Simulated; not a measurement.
Consider Si6F (slab).

The calculation's input:

```
crystal:
  lattice:
    - [3.8675355695, 0.0, 0.0]
    - [0.0, 5.4695212554, 0.0]
    - [0.0, 0.0, 19.2238421873]
  atoms:
    - { symbol: Si, position: [0.5, 0.0, 0.2080749499] }
    - { symbol: Si, position: [0.0, 0.25, 0.2080749499] }
    - { symbol: Si, position: [0.0, 0.5024402184, 0.3062861] }
    - { symbol: Si, position: [0.5, 0.7475597816, 0.3062861] }
    - { symbol: Si, position: [0.5, 0.0098635014, 0.401784519] }
    - { symbol: Si, position: [0.0, 0.2401364986, 0.401784519] }
    - { symbol: F, position: [0.5, 0.5098635014, 0.3774708802], spin: 1.0 }
basis:
  ecutwfc: 420
kpoints:
  mp_grid: { grid: [7, 5, 1] }
hamiltonian:
  xc: pbe
  pseudopotentials: { kind: paw, paw: { folder: soft_1 } }
scf:
  occupations: { method: gaussian, width: 0.05 }
output:
  forces: true
  eigenvalues: true
  populations: true
  write_density: true
  write_potential: true
  elf: true
  volumetric_format: npy
magnetization:
  spin_polarized: true
relax:
  adjacent_minimum: "off"
  f_tol: 0.025
  max_steps: 16
  constraints: [{ sites: [0, 1, 2, 3, 4, 5] }, { sites: [6], fix: xy }]
efield:
  axis: 3
  dipole_correction: true
  ramp_width: 0.04
```

Command:

```sh
dft run input.yaml --threads 2 --pin off --max-ram 6144MiB --backend cpu --events-out ev --progress --plain --runs-dir out
```

The fields are those of the run's last geometry, not of the input's.

A point of a scan over the structure, not its minimum; not relaxed (largest force 0.8 eV/Å); the SCF solution may not be the lowest one; PAW files of the earlier set (soft_1); the program warned that a starting moment wasn't kept; spin-polarised, but the moments vanished.

The calculation used DFT PBE, scalar-relativistic, plane waves, PAW.

Question: What will maps of the valence pseudo-density and electron localisation function show?

Answer: Si–Si (2.33 Å): ρ at the midpoint is about 0.57 e/Å³; the ELF peaks at about 0.95 between the atoms.
Si–Si (2.34 Å): the density is about 0.54 e/Å³ at the midpoint; the ELF peaks at about 0.90 between the atoms.

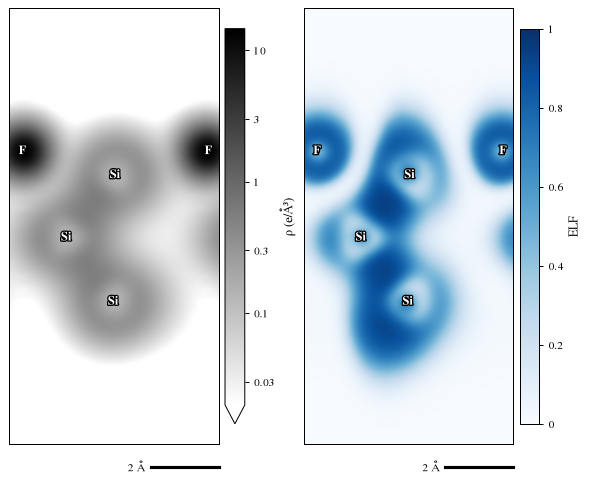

Computed valence pseudo-density and electron localisation function on the (100) plane of the calculation cell, a cut from vacuum to vacuum, in this order. 

In a PAW calculation such maps are meaningful between the atoms, not at the nuclei.

A run of the PBE relaxation behind this (7 atoms in its input) took 7.1 min (wall time) on 2 threads of Arm Neoverse N1, with a peak memory of 0.67 GiB. The host was shared, so the time is rough. The program was a development build.
